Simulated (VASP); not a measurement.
# MgTe seen along its three axes

MgTe in the hexagonal space group P6₃mc, a = 4.509 Å and c = 7.332 Å. The picture shows the structure after relaxing cell and atoms with LDA in VASP.

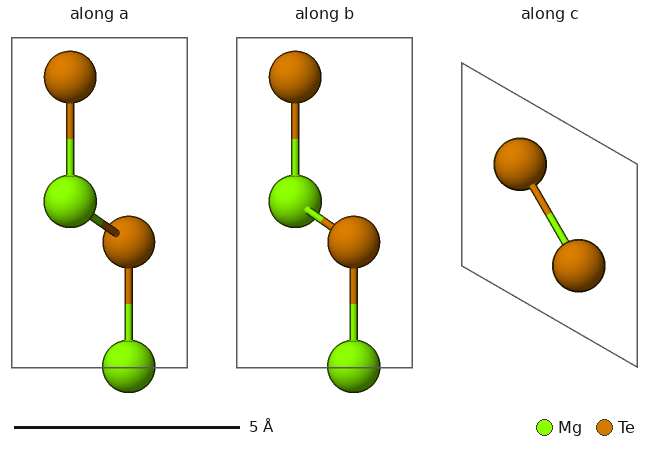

Down c the outline of the cell is a rhombus with angles of 60° and 120°, 4.51 Å on a side. The other two views show the cell's height c = 7.33 Å.

Atoms that lie behind one another merge in such a view: the 4 balls drawn show at 4 places down a, 4 places down b and 2 places down c.

Run time: 1.9 min on 8 MPI ranks of AMD EPYC 7571, shared host (VASP, cell relaxation, LDA, MgTe, 4 atoms, k-mesh 6×6×4, cutoff 500 eV).
